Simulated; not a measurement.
## Run report: SnO2, geometry relaxation

- system: SnO2 (6 atoms in the cell)
- method: DFT, PBEsol, plane waves, PAW, no spin polarisation

The structure derives from a Materials Project entry. Figures and captions count atoms from 1; the log counts them from 0 in places.

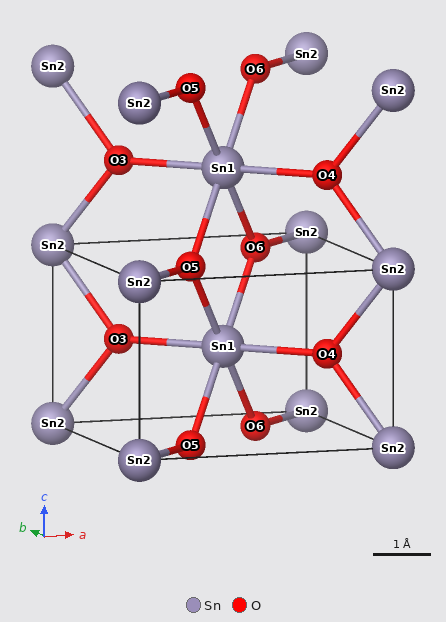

Figure 1. The input geometry (ball-and-stick view of the cell of the calculation, repeated 1 × 1 × 2, seen slightly off an axis; atoms are numbered from 1 in the order of the input). Near neighbours in the crystal (not all of them lie inside the picture): Sn has 6 O at 2.06 to 2.07 Å; O has 3 Sn at 2.06 to 2.07 Å.

**Input file**
```yaml
crystal:
  lattice:
    - [4.764818045, 0.0, 0.0]
    - [0.0, 4.764818045, 0.0]
    - [0.0, 0.0, 3.20749977]
  atoms:
    - { symbol: Sn, position: [0.5, 0.5, 0.5] }
    - { symbol: Sn, position: [0.0, 0.0, 0.0] }
    - { symbol: O, position: [0.1940277, 0.8059723, 0.5] }
    - { symbol: O, position: [0.8059723, 0.1940277, 0.5] }
    - { symbol: O, position: [0.3059723, 0.3059723, 0.0] }
    - { symbol: O, position: [0.6940277, 0.6940277, 0.0] }
basis:
  ecutwfc: 420
kpoints:
  mp_grid: { grid: [6, 6, 8] }
hamiltonian:
  xc: pbesol
scf:
  occupations: { method: gaussian, width: 0.02 }
  mixing: { preconditioner: kerker }
output:
  forces: true
  eigenvalues: true
  stress: true
relax:
  adjacent_minimum: "off"
  f_tol: 0.005
  max_steps: 80
  cell: { stress_tol: 0.05 }
```

Run on 8 threads of Arm Neoverse V2, 24 GiB of memory available, shared host.

Run as:
```bash
dft run input.yaml --threads 8 --pin off --max-ram 16384MiB --backend cpu --events-out ev --progress --plain --runs-dir out
```

**The program's output**
```
Engine: dft, aarch64-unknown-linux-gnu
Pseudopotentials: kind: paw
Pseudopotential: Sn, paw, valence charge 14, recommended cutoff 420 eV (normal), Sn.paw
Pseudopotential: O, paw, valence charge 6, recommended cutoff 420 eV (normal), O.paw
Functional definition: PBEsol
  exchange = pbesol_x
  correlation = pbesol_c
Crystal: 6 atoms, lattice volume = 72.821 Å³
Basis set: ecut = 420 eV, 1435 PW (Γ), exchange–correlation on 64×64×48 points (8 copies of the dense FFT grid, shifted against one another)
Bands: 32, of which v1, the nominal top of the filled ones, is band 26 counted from 1 (25 counted from 0)
Symmetry: 16 space group operations
Space group: P42/mnm (ITA 136), of the structure as read, at distance tolerance 4.2e-5 Å
k-points: 50 of 288
Non-local potential: Sn, projectors of the file, l = 0: 2, l = 1: 2, l = 2: 2, l = 3: 2
Non-local potential: O, projectors of the file, l = 0: 2, l = 1: 2, l = 2: 1
PAW form: soft (Blöchl's): semilocal exchange-correlation on the pseudo side does not see the compensation charge
PAW frozen core: Sn, regenerated for the run's functional, and the local potential with it (the file was generated under x = pbe(κ = 0.804, μ = 0.2195149727645171), c = pbe(β = 0.06672455060314922))
PAW frozen core: O, regenerated for the run's functional, and the local potential with it (the file was generated under x = pbe(κ = 0.804, μ = 0.2195149727645171), c = pbe(β = 0.06672455060314922))
PAW one-centre angular grid: Sn, 590 points (default); XC on 64 Gauss nodes
PAW one-centre angular grid: O, 110 points (default); XC on 64 Gauss nodes
Initial density: superposition of atomic densities (neutral atoms: chi_scale 0, normalization atom), corrected by the library's trained network
Initial wavefunctions: pseudopotential atomic-orbital guess
Functional: x = pbesol(κ = 0.804, μ = 0.12345679012345678), c = pbesol(β = 0.046)
SCF iter   1: F=—  HF=-14143.109981 eV  |F-HF|=—  |Δ(HF+E_count)|=         —  Δρ=1.61e-2  dr2=1.50e-1  ethr=1.77e-3  ⟨swp⟩=6.4  Hψ=7121  notcnv=0
SCF iter   2: F=—  HF=-14143.067895 eV  |F-HF|=—  |Δ(HF+E_count)|=   4.21e-2  Δρ=2.99e-3  dr2=5.71e-3  ethr=2.89e-4  ⟨swp⟩=2.2  Hψ=2654  notcnv=0  defer=91
SCF iter   3: F=—  HF=-14143.067049 eV  |F-HF|=—  |Δ(HF+E_count)|=   8.46e-4  Δρ=1.42e-3  dr2=9.37e-4  ethr=1.10e-5  ⟨swp⟩=3.0  Hψ=2997  notcnv=0  defer=91
SCF iter   4: F=—  HF=-14143.067172 eV  |F-HF|=—  |Δ(HF+E_count)|=   1.23e-4  Δρ=3.04e-4  dr2=8.31e-5  ethr=1.80e-6  ⟨swp⟩=1.0  Hψ=1541  notcnv=0  defer=91
SCF iter   5: F=—  HF=-14143.067171 eV  |F-HF|=—  |Δ(HF+E_count)|=   4.87e-7  Δρ=9.83e-5  dr2=1.00e-5  ethr=1.60e-7  ⟨swp⟩=2.2  Hψ=2130  notcnv=0  defer=91
SCF iter   6: F=—  HF=-14143.067176 eV  |F-HF|=—  |Δ(HF+E_count)|=   5.15e-6  Δρ=2.35e-5  dr2=7.39e-7  ethr=1.93e-8  ⟨swp⟩=2.0  Hψ=2128  notcnv=0  defer=91
SCF iter   7: F=-14143.067176 eV  HF=-14143.067176 eV  |F-HF|=1.11e-8  |Δ(HF+E_count)|=   8.42e-8  Δρ=6.06e-6  dr2=3.80e-8  ethr=1.92e-10  ⟨swp⟩=9.8  Hψ=7547  notcnv=0
SCF 1 converged in 7 iterations: F = -14143.067176 eV  dr2 = 3.80e-8
  greatest PAW one-centre occupation: 0.996 electrons in one spin orbital (limit 2), on the Sn atom at site 0 (counted from 0), in its partial waves of l = 2
relax step   1: F+E_penalty+E_count = -14143.06717626 eV  Δ(F+E_penalty+E_count) = +0.000e0 eV  max|allowed force component| = 2.292e-2 eV/Å  Δτ_max = 0.0000 Å  P = +0.611 GPa  Ω = 72.821 Å³  (7 SCF iters, dr2 threshold 1.00e-7 eV, accepted)
Crystal: 6 atoms, lattice volume = 73.025 Å³
Initial density: handed on by an earlier stage of this run
Initial wavefunctions: those handed on with the density
iter 1 solved again at ethr=4.36e-7 eV; its pass at ethr=3.10e-3 eV (dr2=2.27e-4 eV) is discarded
SCF iter   1: F=—  HF=-14143.066657 eV  |F-HF|=—  |Δ(HF+E_count)|=         —  Δρ=6.90e-4  dr2=2.18e-4  ethr=4.36e-7  ⟨swp⟩=2.5  Hψ=8127  notcnv=0
SCF iter   2: F=—  HF=-14143.066556 eV  |F-HF|=—  |Δ(HF+E_count)|=   1.01e-4  Δρ=2.82e-4  dr2=3.37e-5  ethr=4.19e-7  ⟨swp⟩=2.0  Hψ=2090  notcnv=0
SCF iter   3: F=—  HF=-14143.066551 eV  |F-HF|=—  |Δ(HF+E_count)|=   4.73e-6  Δρ=1.13e-4  dr2=7.73e-6  ethr=6.48e-8  ⟨swp⟩=2.0  Hψ=2842  notcnv=0
SCF iter   4: F=-14143.066551 eV  HF=-14143.066551 eV  |F-HF|=3.28e-8  |Δ(HF+E_count)|=   6.25e-7  Δρ=2.32e-5  dr2=3.99e-7  ethr=1.15e-9  ⟨swp⟩=3.3  Hψ=6652  notcnv=0
SCF 2 converged in 4 iterations: F = -14143.066551 eV  dr2 = 3.99e-7
relax step   2: F+E_penalty+E_count = -14143.06655075 eV  Δ(F+E_penalty+E_count) = +6.255e-4 eV  max|allowed force component| = 5.472e-3 eV/Å  Δτ_max = 0.0026 Å  P = +0.014 GPa  Ω = 73.025 Å³  energy of the carried Pulay correction = -1.120e-3 eV  (4 SCF iters, dr2 threshold 6.00e-7 eV, accepted)
Crystal: 6 atoms, lattice volume = 73.042 Å³
iter 1 solved again at ethr=1.18e-8 eV; its pass at ethr=3.10e-3 eV (dr2=6.16e-6 eV) is discarded
SCF iter   1: F=—  HF=-14143.066584 eV  |F-HF|=—  |Δ(HF+E_count)|=         —  Δρ=1.72e-4  dr2=7.12e-6  ethr=1.18e-8  ⟨swp⟩=3.0  Hψ=8516  notcnv=0
SCF iter   2: F=—  HF=-14143.066539 eV  |F-HF|=—  |Δ(HF+E_count)|=   4.48e-5  Δρ=9.45e-5  dr2=3.05e-6  ethr=1.18e-8  ⟨swp⟩=1.0  Hψ=1600  notcnv=0
SCF iter   3: F=—  HF=-14143.066539 eV  |F-HF|=—  |Δ(HF+E_count)|=   5.01e-7  Δρ=1.53e-5  dr2=2.00e-7  ethr=5.87e-9  ⟨swp⟩=2.0  Hψ=2410  notcnv=0
SCF iter   4: F=-14143.066539 eV  HF=-14143.066539 eV  |F-HF|=3.63e-9  |Δ(HF+E_count)|=   2.68e-9  Δρ=4.33e-6  dr2=1.92e-8  ethr=1.95e-10  ⟨swp⟩=5.3  Hψ=5548  notcnv=0
SCF 3 converged in 4 iterations: F = -14143.066539 eV  dr2 = 1.92e-8
relax step   3: F+E_penalty+E_count = -14143.06653861 eV  Δ(F+E_penalty+E_count) = +1.214e-5 eV  max|allowed force component| = 4.635e-3 eV/Å  Δτ_max = 0.0008 Å  P = -0.009 GPa  Ω = 73.042 Å³  energy of the carried Pulay correction = -1.213e-3 eV  (4 SCF iters, dr2 threshold 1.02e-7 eV, accepted)
Crystal: 6 atoms, lattice volume = 73.044 Å³
iter 1 solved again at ethr=3.92e-10 eV; its pass at ethr=3.10e-3 eV (dr2=2.04e-7 eV) is discarded
SCF iter   1: F=—  HF=-14143.066580 eV  |F-HF|=—  |Δ(HF+E_count)|=         —  Δρ=2.78e-5  dr2=2.62e-7  ethr=3.92e-10  ⟨swp⟩=3.0  Hψ=8406  notcnv=0
SCF iter   2: F=—  HF=-14143.066535 eV  |F-HF|=—  |Δ(HF+E_count)|=   4.44e-5  Δρ=1.53e-5  dr2=9.81e-8  ethr=3.92e-10  ⟨swp⟩=2.4  Hψ=2182  notcnv=0
SCF iter   3: F=-14143.066535 eV  HF=-14143.066535 eV  |F-HF|=1.50e-9  |Δ(HF+E_count)|=   1.45e-8  Δρ=3.00e-6  dr2=4.55e-9  ethr=2.02e-11  ⟨swp⟩=3.5  Hψ=6542  notcnv=0
SCF 4 converged in 3 iterations: F = -14143.066535 eV  dr2 = 4.55e-9
  greatest PAW one-centre occupation: 0.996 electrons in one spin orbital (limit 2), on the Sn atom at site 1 (counted from 0), in its partial waves of l = 2
relax step   4: F+E_penalty+E_count = -14143.06653507 eV  Δ(F+E_penalty+E_count) = +3.544e-6 eV  max|allowed force component| = 2.612e-3 eV/Å  Δτ_max = 0.0001 Å  P = -0.003 GPa  Ω = 73.044 Å³  energy of the carried Pulay correction = -1.222e-3 eV  (3 SCF iters, dr2 threshold 1.05e-8 eV, accepted)
Initial wavefunctions: pseudopotential atomic-orbital guess (no wavefunctions were taken with the density)
iter 1 solved again at ethr=1.89e-8 eV; its pass at ethr=3.10e-3 eV (dr2=9.84e-6 eV) is discarded
SCF iter   1: F=—  HF=-14143.067711 eV  |F-HF|=—  |Δ(HF+E_count)|=         —  Δρ=6.56e-5  dr2=1.46e-7  ethr=1.89e-8  ⟨swp⟩=3.7  Hψ=11925  notcnv=0
SCF iter   2: F=—  HF=-14143.067681 eV  |F-HF|=—  |Δ(HF+E_count)|=   3.05e-5  Δρ=3.30e-5  dr2=3.42e-8  ethr=2.80e-10  ⟨swp⟩=2.0  Hψ=2398  notcnv=0
SCF iter   3: F=—  HF=-14143.067685 eV  |F-HF|=—  |Δ(HF+E_count)|=   4.02e-6  Δρ=6.42e-6  dr2=1.77e-9  ethr=6.58e-11  ⟨swp⟩=2.1  Hψ=2078  notcnv=0
SCF iter   4: F=—  HF=-14143.067685 eV  |F-HF|=—  |Δ(HF+E_count)|=   1.38e-7  Δρ=5.36e-7  dr2=6.13e-11  ethr=3.40e-12  ⟨swp⟩=2.0  Hψ=2382  notcnv=0
SCF iter   5: F=-14143.067685 eV  HF=-14143.067685 eV  |F-HF|=0.00e0  |Δ(HF+E_count)|=  7.97e-10  Δρ=9.45e-8  dr2=4.44e-12  ethr=1.00e-12  ⟨swp⟩=4.8  Hψ=5367  notcnv=0
SCF 5 converged in 5 iterations: F = -14143.067685 eV  dr2 = 4.44e-12
relax step   5: F+E_penalty+E_count = -14143.06768507 eV  Δ(F+E_penalty+E_count) = -1.150e-3 eV  max|allowed force component| = 2.457e-3 eV/Å  Δτ_max = 0.0000 Å  P = +0.021 GPa  Ω = 73.044 Å³  stress off target by 3.81e-2 GPa  SCF on the basis re-selected at this cell (its energy is not comparable with the rows above)  (5 SCF iters)
```

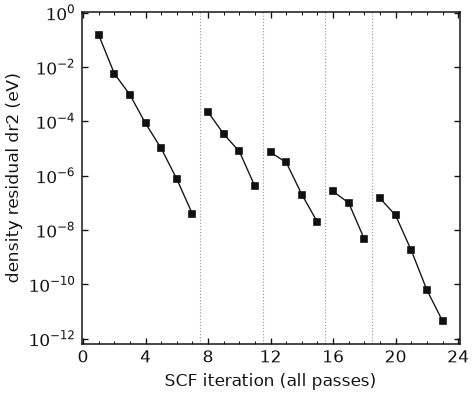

Figure 2. Convergence of the self-consistent field: density residual dr2 against the SCF iteration. The dotted lines part the SCF passes of the relaxation: geometry steps, rejected trials and re-solves on a re-selected basis. The 5 passes take 3 to 7 iterations each, 23 in all.

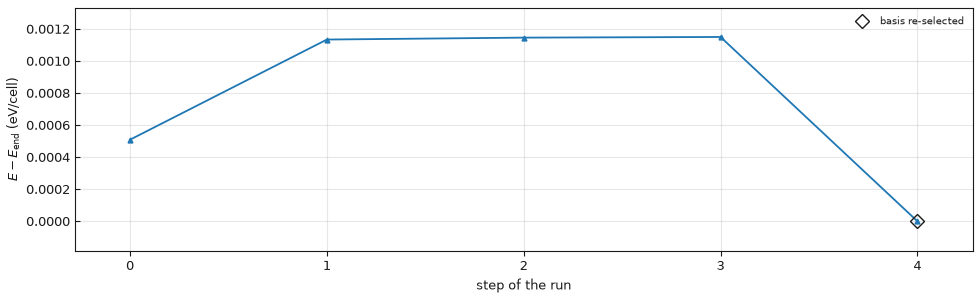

Figure 3. Progress of the relaxation, step by step (the first geometry is step 0 here and step 1 in the log). No atom moves by more than 0.005 Å relative to the cell. Cell: a = b 4.765 → 4.768 Å (+0.1 %), c 3.208 → 3.212 Å (+0.2 %). Volume +0.3 %. The space group stays P4_2/mnm (No. 136). After 3 geometry steps the energy has risen by 0.6 meV per cell of the calculation. The largest force component goes from 0.023 to 0.0025 eV/Å. Pressure: 0.61 GPa at the start and 0.02 GPa at the end. A last SCF at the same geometry on a re-selected plane-wave basis shifts the energy by −1.2 meV per cell of the calculation. (Atoms are counted from 1 in the order of the input.)

```
basis re-selected at this cell: Δ(F+E_penalty+E_count) = -1.150e-3 eV, ΔP = +0.024 GPa vs the last step (what re-selecting the basis moved, of the pressure what is left beyond the Pulay correction that the steps carried, after the strain that the cell walked since its last selection, with what the two solves' SCF thresholds leave and, on support functions, any second-order correction that the steps lacked; it is no measure of the basis error at this ecutwfc). This SCF's stress stands 3.81e-2 GPa from its target on what of the cell is left free (relax.cell.stress_tol is 5.00e-2 GPa) and its largest allowed force component is 2.46e-3 eV/Å (relax.f_tol is 5.00e-3 eV/Å): within both
SCF converged after 5 iterations
Free energy (F): -14143.067685 eV
Harris-Foulkes:  -14143.067685 eV  (|F-HF|=0.00e0)
Internal energy: -14143.067685 eV  (E = F + TS)
E sigma→0 (E₀):  -14143.067685 eV
Fermi energy:    9.549538 eV
--- Per-component energies (eV) ---
  E_band       = -136.279425
  E_kinetic    = 1079.362182
  E_local      = -2894.376773  (includes V_loc(G=0)·N_el)
  E_nonlocal   = 139.012825
  E_hartree    = 1494.780859
  E_xc         = -1043.558162
  E_vxc        = -561.545741  (∫ρ·V_xc dr)
  E_paw        = -8763.195827  (= ΣΔE_a)
  E_vpaw       = -888.303643  (= ΣTr[D̂ρ^β])
  E_aug_tail   = 0.009917  (compensation charges beyond the density's cutoff)
  E_ewald      = -4155.813537
  E_core_change = 0.710831  (= ΣΔE_core)
  E_smearing   = -0.000000  (= −TS)
  E_closure    = -0.000000  (closes the sum)
  Σ components = -14143.067685   (vs F -14143.067685, Δ=0.00e0)
--- Forces (eV/Å), atoms counted from 1 ---
  atom   1  Sn     0.00000000     0.00000000     0.00000000
  atom   2  Sn     0.00000000    -0.00000000     0.00000000
  atom   3  O     -0.00245679     0.00245679     0.00000000
  atom   4  O      0.00245679    -0.00245679     0.00000000
  atom   5  O      0.00245679     0.00245679     0.00000000
  atom   6  O     -0.00245679    -0.00245679     0.00000000
  max |Σ_I F_I| component: 1.73e-18 eV/Å
--- Stress (GPa, compression-positive) ---
        0.038068       0.000000       0.000000
        0.000000       0.038068       0.000000
        0.000000       0.000000      -0.012660
  P = ⅓ Tr σ = 0.0212 GPa (0.212 kbar)
--- Band table (eV; the first three rows and the last of 50) ---
  k-point 0: bands = ["-11.9389", "-11.1978", "-10.9485", "-10.9277", "-10.9277", "-10.8506", "-10.8037", "-10.7202", "-10.6927", "-10.6927", "-9.7067", "-7.8771", "-7.8771", "-6.1487", "0.9321", "5.0301", "5.0301", "5.1395", "6.0013", "7.0611", "7.1293", "7.8248", "7.8248", "8.3169", "8.3169", "9.0898", "10.0093", "14.9493", "15.1409", "15.1409", "19.2328", "19.2876"]
  k-point 1: bands = ["-11.8678", "-11.1147", "-11.0663", "-11.0663", "-10.9215", "-10.8630", "-10.7978", "-10.7207", "-10.7122", "-10.7122", "-9.6220", "-7.6457", "-7.6457", "-6.2625", "0.9219", "5.0089", "5.1716", "5.1716", "6.0351", "6.1041", "7.0013", "7.2566", "7.2566", "8.3465", "8.3465", "8.9608", "11.0044", "15.2585", "15.7881", "15.7881", "18.2471", "20.2424"]
  k-point 2: bands = ["-11.6812", "-11.3528", "-11.3528", "-10.9895", "-10.8507", "-10.8492", "-10.7821", "-10.7497", "-10.7497", "-10.7233", "-9.3293", "-7.1318", "-7.1318", "-6.6217", "0.9522", "4.4253", "4.8354", "5.5076", "5.5076", "6.2514", "6.2514", "6.4031", "6.5346", "8.2462", "8.2462", "8.5957", "12.6116", "15.7083", "17.2079", "17.2079", "17.6374", "20.5063"]
  k-point 49: bands = ["-11.6920", "-11.6920", "-11.2425", "-11.2425", "-10.8009", "-10.8009", "-10.7374", "-10.7374", "-10.6966", "-10.6966", "-7.8322", "-7.8322", "-6.5305", "-6.5305", "1.0929", "1.0929", "4.0894", "4.0894", "6.5107", "6.5107", "6.6514", "6.6514", "8.1334", "8.1334", "8.2705", "8.2705", "13.6483", "13.6483", "17.7154", "17.7154", "19.7854", "19.7854"]
--- Relaxed structure (4 steps of the walk, 4 accepted, 1 SCFs on fresh bases) ---
  F+E_penalty+E_count = -14143.06768507 eV   max|allowed force component| = 2.457e-3 eV/Å   (the final SCF, on the basis selected at the relaxed cell)
  cell:  # Å, volume = 73.0437 Å³
    - [4.7684455581806775, 0.0, 0.0]
    - [0.0, 4.7684455581806775, 0.0]
    - [0.0, 0.0, 3.212395016786431]
  atoms:
    - { symbol: Sn, position: [0.5, 0.5, 0.5] }
    - { symbol: Sn, position: [7.110726489488001e-21, 6.6366780568554916e-21, 0.0] }
    - { symbol: O, position: [0.19374561613162586, 0.806254383868374, 0.5] }
    - { symbol: O, position: [0.806254383868374, 0.19374561613162586, 0.5] }
    - { symbol: O, position: [0.3062543838683741, 0.3062543838683741, 0.0] }
    - { symbol: O, position: [0.6937456161316259, 0.6937456161316259, 0.0] }
```

**Trajectory as extended XYZ (Å, eV, eV/Å), 5 frames, from step=1 to step=5**
```
6
Lattice="4.7648 0.0000 0.0000 0.0000 4.7648 0.0000 0.0000 0.0000 3.2075" Properties=species:S:1:pos:R:3:forces:R:3 step=1 energy=-14143.06718 pressure_GPa=0.61
Sn    2.3824    2.3824    1.6038    0.0000   0.0000   0.0000
Sn    0.0000    0.0000    0.0000    0.0000   0.0000   0.0000
O     0.9245    3.8403    1.6038   -0.0229   0.0229   0.0000
O     3.8403    0.9245    1.6038    0.0229  -0.0229   0.0000
O     1.4579    1.4579    0.0000    0.0229   0.0229   0.0000
O     3.3069    3.3069    0.0000   -0.0229  -0.0229   0.0000
6
Lattice="4.7657 0.0000 0.0000 0.0000 4.7657 0.0000 0.0000 0.0000 3.2153" Properties=species:S:1:pos:R:3:forces:R:3 step=2 energy=-14143.06655 pressure_GPa=0.01
Sn    2.3828    2.3828    1.6077    0.0000   0.0000   0.0000
Sn    0.0000    0.0000    0.0000    0.0000   0.0000   0.0000
O     0.9228    3.8428    1.6077    0.0055  -0.0055   0.0000
O     3.8428    0.9228    1.6077   -0.0055   0.0055   0.0000
O     1.4600    1.4600    0.0000   -0.0055  -0.0055   0.0000
O     3.3057    3.3057    0.0000    0.0055   0.0055   0.0000
6
Lattice="4.7681 0.0000 0.0000 0.0000 4.7681 0.0000 0.0000 0.0000 3.2128" Properties=species:S:1:pos:R:3:forces:R:3 step=3 energy=-14143.06654 pressure_GPa=-0.01
Sn    2.3840    2.3840    1.6064    0.0000   0.0000   0.0000
Sn    0.0000    0.0000    0.0000    0.0000   0.0000   0.0000
O     0.9239    3.8442    1.6064   -0.0046   0.0046   0.0000
O     3.8442    0.9239    1.6064    0.0046  -0.0046   0.0000
O     1.4602    1.4602    0.0000    0.0046   0.0046   0.0000
O     3.3079    3.3079    0.0000   -0.0046  -0.0046   0.0000
6
Lattice="4.7684 0.0000 0.0000 0.0000 4.7684 0.0000 0.0000 0.0000 3.2124" Properties=species:S:1:pos:R:3:forces:R:3 step=4 energy=-14143.06653 pressure_GPa=-0.00
Sn    2.3842    2.3842    1.6062    0.0000   0.0000   0.0000
Sn    0.0000    0.0000    0.0000    0.0000   0.0000   0.0000
O     0.9239    3.8446    1.6062   -0.0026   0.0026   0.0000
O     3.8446    0.9239    1.6062    0.0026  -0.0026   0.0000
O     1.4604    1.4604    0.0000    0.0026   0.0026   0.0000
O     3.3081    3.3081    0.0000   -0.0026  -0.0026   0.0000
6
Lattice="4.7684 0.0000 0.0000 0.0000 4.7684 0.0000 0.0000 0.0000 3.2124" Properties=species:S:1:pos:R:3:forces:R:3 step=5 energy=-14143.06768 pressure_GPa=0.02
Sn    2.3842    2.3842    1.6062    0.0000   0.0000   0.0000
Sn    0.0000    0.0000    0.0000    0.0000   0.0000   0.0000
O     0.9239    3.8446    1.6062   -0.0025   0.0025   0.0000
O     3.8446    0.9239    1.6062    0.0025  -0.0025   0.0000
O     1.4604    1.4604    0.0000    0.0025   0.0025   0.0000
O     3.3081    3.3081    0.0000   -0.0025  -0.0025   0.0000
```

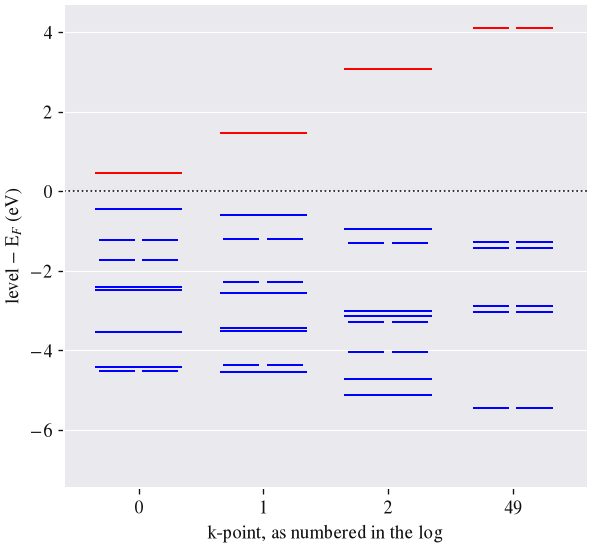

Figure 4. Kohn–Sham levels near the Fermi level (dotted) at the few k-points that the log prints; levels within 0.02 eV of each other stand side by side. Among these points the highest filled and lowest empty levels are 0.92 eV apart, which is the gap on the mesh.

**Key numbers**

```tsv
quantity	value
outcome	converged
space group (tolerance 0.01 Å)	P4₂/mnm (136)
electrons treated	52
free energy	−14143.0677 eV
Fermi energy	9.550 eV
gap on the k-point mesh	0.92 eV
pressure	0.02 GPa
final volume	73.04 Å³
largest force (length of the vector) at the end	0.003 eV/Å
final cell	a = 4.768 Å, b = 4.768 Å, c = 3.212 Å, α = 90.00°, β = 90.00°, γ = 90.00°
wall time	3.7 s (CPU time 25 s)
peak memory	0.5 GiB
```

**Remarks**

Settings chosen away from the usual ones: scf.mixing.preconditioner set to kerker.
